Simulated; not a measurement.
**Si3O3: single-point calculation**

The run: single-point calculation of Si3O3. Method and program: RKS PBE0-D4/def2-TZVP.

The geometry comes from this level: r2SCAN-D4/def2-SVP.

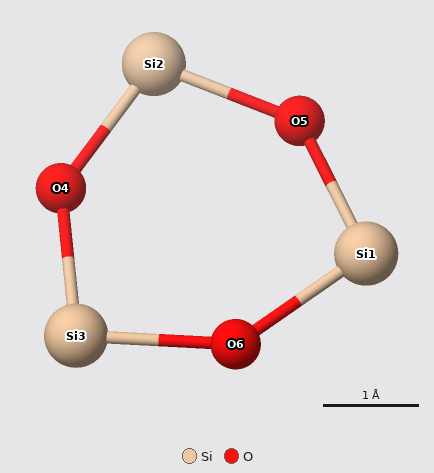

Figure 1. The input geometry (ball-and-stick view, seen at a tilt; atoms are numbered from 1 in the order of the input).

Input
```yaml
crystal:
  periodic: [false, false, false]
  atoms:
    - {symbol: Si, position_ang: [0.616443, 1.686079, -0.368257]}
    - {symbol: Si, position_ang: [1.157662, -1.420428, -0.006029]}
    - {symbol: Si, position_ang: [-1.774186, -0.265529, 0.374073]}
    - {symbol: O, position_ang: [-0.507405, -1.387090, 0.301378]}
    - {symbol: O, position_ang: [1.459692, 0.218755, -0.305545]}
    - {symbol: O, position_ang: [-0.952207, 1.168213, 0.004389]}
basis:
  gaussian: {orbitals: def2-TZVP, initial_orbitals: start.molden}
hamiltonian: {xc: pbe0, dispersion: d4}
scf: {omitted_lower_state_checks: [starts]}
output: {orbitals: {seedname: orbitals}}
```

Run as:
```bash
dft run in.yaml --threads 4 --pin off --events-out ev --progress --plain --max-ram 4787MiB
```

Output
```
Functional definition: PBE0
  name "PBE0"
  cite "Adamo & Barone, J. Chem. Phys. 110, 6158 (1999) doi:10.1063/1.478522"
  cite "Perdew, Burke & Ernzerhof, Phys. Rev. Lett. 77, 3865 (1996) doi:10.1103/PhysRevLett.77.3865"
  parent pbe
  parameter a = 0.25
  parameter kappa = 0.804
  parameter beta = 0.06672455060314922
  exchange = (1 - a)*pbe_x(kappa = kappa, mu = beta*pi^2/3) + a*exact_x
  correlation = pbe_c(beta = beta)
these checks for a lower state are left out or cut short: starts
1257 factors; their error is unknown
mean field evaluation 1: about -29675.6380 eV, gradient 2.5e2 eV
mean field evaluation 2: about -29719.7400 eV, gradient 6.2e1 eV
mean field evaluation 4: about -29765.1988 eV, gradient 7.1e0 eV
mean field evaluation 8: about -29765.5993 eV, gradient 2.8e-5 eV
mean field -29765.59925035 eV, -1093.8655966024 hartree, gradient 4.6e-5 eV, S^2 0.000000; 0 other end points of the search recorded, 0 dependent functions left out
reference -29765.59927860 eV, -1093.8655976406 hartree; 33, 33 occupied and 171, 171 virtual orbitals, 1257 factors
Total energy: -29765.86050345 eV, -1093.8751974769 hartree
Checks for a lower state left out: starts
```

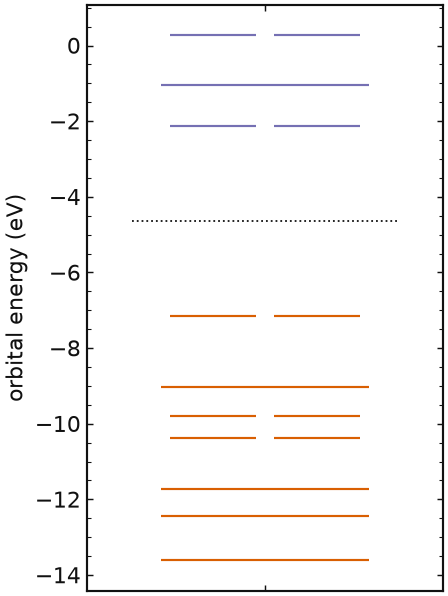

Figure 2. Orbital energies near the frontier; the dotted line parts filled from empty levels, and levels within 0.02 eV of each other stand side by side. Highest filled −7.16 eV, lowest empty −2.13 eV, 5.03 eV apart.

Summary

- outcome: converged
- total energy: −29765.8605 eV
- mean-field energy: −29765.5993 eV
- dispersion energy: −0.2612 eV
- SCF solution under orbital rotations: stable
- HOMO: −7.16 eV
- LUMO: −2.13 eV
- hardware: 4 threads of Arm Neoverse V1, 23 GiB of memory available, shared host
- wall time: 3.3 s (CPU time 12 s)
- peak memory: 0.55 GiB
